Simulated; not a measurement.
## Run report: CH5LiOSi, single-point calculation

CH5LiOSi, computed with RHF-CCSD(T), frozen core/def2-TZVPP.

The geometry comes from this level: PBE0-D4/def2-TZVP.

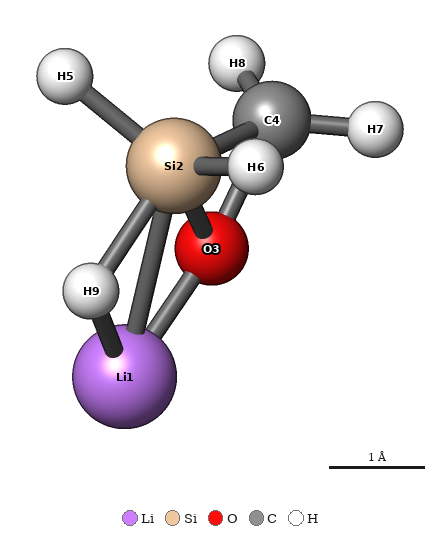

Fig. 1: The structure as given in the input (ball-and-stick view, seen at a tilt; atoms are numbered from 1 in the order of the input). Sticks mark near contacts.

### The input
```yaml
crystal:
  periodic: [false, false, false]
  atoms:
    - {symbol: Li, position_ang: [-2.459657, -0.389605, 0.679358]}
    - {symbol: Si, position_ang: [-0.461536, 0.989003, 0.168784]}
    - {symbol: O, position_ang: [-0.846969, -0.735329, 0.232942]}
    - {symbol: C, position_ang: [0.578408, -0.521517, -0.147105]}
    - {symbol: H, position_ang: [-0.535463, 1.807375, -1.076766]}
    - {symbol: H, position_ang: [0.114455, 1.755940, 1.312015]}
    - {symbol: H, position_ang: [1.237790, -0.970124, 0.596693]}
    - {symbol: H, position_ang: [0.768846, -0.930130, -1.140089]}
    - {symbol: H, position_ang: [-2.023018, 1.287967, 0.601004]}
basis:
  gaussian: {orbitals: def2-TZVPP}
correlation: {method: ccsd_t}
```

Run on 2 threads of Arm Neoverse V2, 23 GiB of memory available, shared host.

Command:
```bash
dft run in.yaml --threads 2 --pin off --events-out ev --progress --plain --max-ram 4352MiB
```

### Output
```
Functional definition: HF
  name "HF"
  cite "Fock, Z. Phys. 61, 126 (1930) doi:10.1007/BF01340294"
  parent pbe
  exchange = exact_x
  correlation = 0
1160 factors; integrals over basis functions are off by at most 1.4e-3 eV
mean field evaluation 1: about -11209.1419 eV, gradient 3.9e1 eV
mean field evaluation 2: about -11209.4137 eV, gradient 4.0e1 eV
mean field evaluation 4: about -11212.8288 eV, gradient 3.9e0 eV
mean field evaluation 8: about -11212.8906 eV, gradient 2.5e-1 eV
mean field evaluation 16: about -11209.1421 eV, gradient 3.9e1 eV
mean field -11212.89096798 eV, -412.0661427029 hartree, gradient 2.0e-6 eV, S^2 0.000000; 0 other end points of the search recorded, 0 dependent functions left out
7 core orbitals not correlated: weight in the atoms' cores, before any rotation towards them, 1.000 or more for the frozen orbitals, at most 0.000 for the correlated occupied ones
reference -11212.89096798 eV, -412.0661427029 hartree; 11, 11 occupied and 175, 175 virtual orbitals, 1160 factors
second order -16.27493698 eV of doubles, -0.00000000 eV of singles
cycle   1  -16.65672174 eV  change   -3.8e-1 eV  update   9.7e-2
cycle   2  -17.10293029 eV  change   -4.5e-1 eV  update   3.0e-2
cycle   3  -17.21940864 eV  change   -1.2e-1 eV  update   1.6e-2
cycle   4  -17.20906706 eV  change    1.0e-2 eV  update   3.7e-3
cycle   5  -17.20772526 eV  change    1.3e-3 eV  update   1.9e-3
cycle   6  -17.20857744 eV  change   -8.5e-4 eV  update   6.9e-4
cycle   7  -17.20846445 eV  change    1.1e-4 eV  update   3.7e-4
cycle   8  -17.20832194 eV  change    1.4e-4 eV  update   1.3e-4
cycle   9  -17.20834856 eV  change   -2.7e-5 eV  update   5.2e-5
cycle  10  -17.20835726 eV  change   -8.7e-6 eV  update   1.9e-5
```

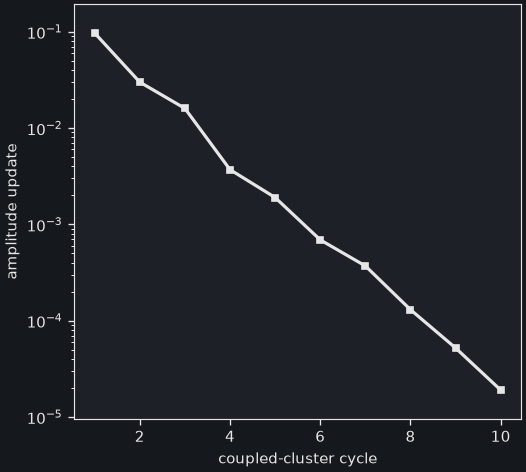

Fig. 2: Convergence of the coupled-cluster equations: amplitude update against the coupled-cluster cycle. The residual falls at every step.

```
perturbative correction -0.63023751 eV, -0.0231608012 hartree
Total energy: -11230.72956275 eV, -412.7216989693 hartree
```

### Results in brief

| quantity | value |
| --- | --- |
| outcome | converged |
| total energy | −11230.7296 eV |
| mean-field energy | −11212.8910 eV |
| CCSD correlation | −17.2084 eV |
| (T) correction | −0.6302 eV |
| T1 diagnostic | 0.012 |
| SCF solution under orbital rotations | stable |
| wall time | 49 s (CPU time 96 s) |
| peak memory | 2.2 GiB |
